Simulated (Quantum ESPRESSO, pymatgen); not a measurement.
# Lattice constants of TiClO: measured and computed

TiClO in the orthorhombic space group Pmmn, a = 3.361 Å, b = 3.786 Å and c = 8.045 Å, as measured (Zhurnal Neorganicheskoi Khimii 35, 1945 (1990)). The cell and the atoms were relaxed at zero pressure with five functionals in Quantum ESPRESSO.

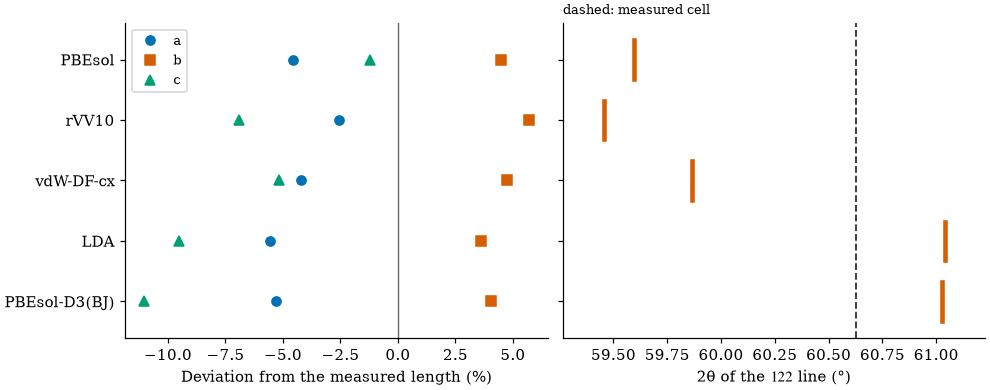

The volume deviates by −12.3 % with PBEsol-D3(BJ), the smallest cell, to −1.5 % with PBEsol, the largest. The dispersion correction in PBEsol-D3(BJ) makes the cell's volume 11.0 % smaller than with PBEsol alone, most of all along c. In a powder pattern that matters: with Cu Kα₁ radiation (1.5406 Å) the (122) line stands at 60.63° for the measured cell and between 59.46° and 61.04° for the computed ones. The computed cells leave out thermal expansion and zero-point motion, which usually make a real cell slightly larger; the temperature of the measurement isn't recorded.

| functional | a (Å) | b (Å) | c (Å) | volume (%) |
| --- | --- | --- | --- | --- |
| measured | 3.361 | 3.786 | 8.045 |  |
| PBEsol-D3(BJ) | 3.182 | 3.940 | 7.158 | −12.3 |
| LDA | 3.174 | 3.923 | 7.278 | −11.5 |
| vdW-DF-cx | 3.219 | 3.965 | 7.630 | −4.9 |
| rVV10 | 3.275 | 4.001 | 7.490 | −4.1 |
| PBEsol | 3.207 | 3.956 | 7.946 | −1.5 |

What the underlying runs cost (TiClO), on shared hosts:

| program | run | level | atoms | k-mesh | cutoff | hardware | wall time |
| --- | --- | --- | --- | --- | --- | --- | --- |
| pymatgen | X-ray powder pattern | – | – | – | – | 4 threads of Intel Xeon Platinum 8488C (Sapphire Rapids) | 1.5 s |
| Quantum ESPRESSO's pw.x | cell relaxation | PBEsol | 6 | 8×7×4 | 544.2 eV | 4 MPI ranks of Intel Xeon Platinum 8488C (Sapphire Rapids) | 8.7 min |
| Quantum ESPRESSO's pw.x | cell relaxation | LDA | 6 | 8×7×4 | 544.2 eV | 4 MPI ranks of Intel Xeon Platinum 8488C (Sapphire Rapids) | 7.3 min |
| Quantum ESPRESSO's pw.x | cell relaxation | PBEsol-D3(BJ) | 6 | 8×7×4 | 544.2 eV | 4 MPI ranks of Intel Xeon Platinum 8488C (Sapphire Rapids) | 6.9 min |
| Quantum ESPRESSO's pw.x | cell relaxation | vdW-DF-cx | 6 | 8×7×4 | 544.2 eV | 4 MPI ranks of Intel Xeon Platinum 8488C (Sapphire Rapids) | 5.9 min |
| Quantum ESPRESSO's pw.x | cell relaxation | rVV10 | 6 | 8×7×4 | 544.2 eV | 4 MPI ranks of Intel Xeon Platinum 8488C (Sapphire Rapids) | 8.4 min |

[This study's Quantum ESPRESSO runs used version 7.5.]
